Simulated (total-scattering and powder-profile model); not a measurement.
# Peak width and particle size: Cu₃SbSe₄

Cu₃SbSe₄, tetragonal, space group I4̄2m (No. 121); a = 5.661 Å and c = 11.280 Å. The scattering of X-rays by spheres cut from this crystal, 1, 1.6 and 3.6 nm across, was summed over all pairs of atoms (Debye's formula). The particles keep the crystal's positions; real surfaces would relax.

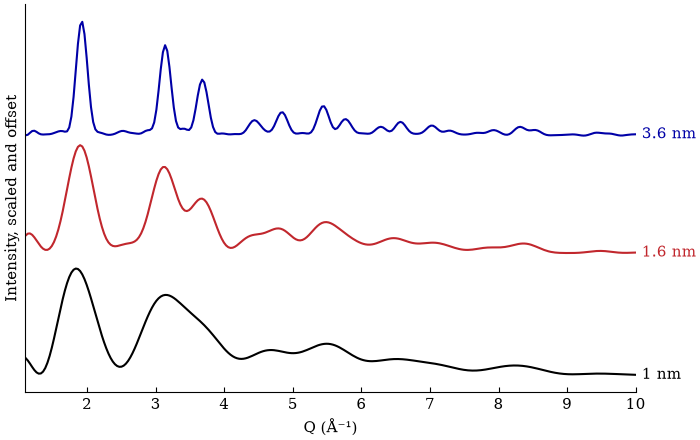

The strongest peak of the largest particle stands at 1.93 Å⁻¹. Its width at half height, counted from the valleys beside it, shrinks from 0.57 Å⁻¹ at 1 nm to 0.19 Å⁻¹ at 3.6 nm. A sphere of diameter D gives peaks about 7/D wide, 0.19 Å⁻¹ for 3.6 nm. The smallest particle has only 29 atoms, the largest 1087. With so few, the lines of the crystal become broad humps. Cut out around one atom, the smallest sphere doesn't have the crystal's composition either: it holds 1 Sb, 16 Se and 12 Cu atoms.

Unless a measurement is named, the values are calculated.
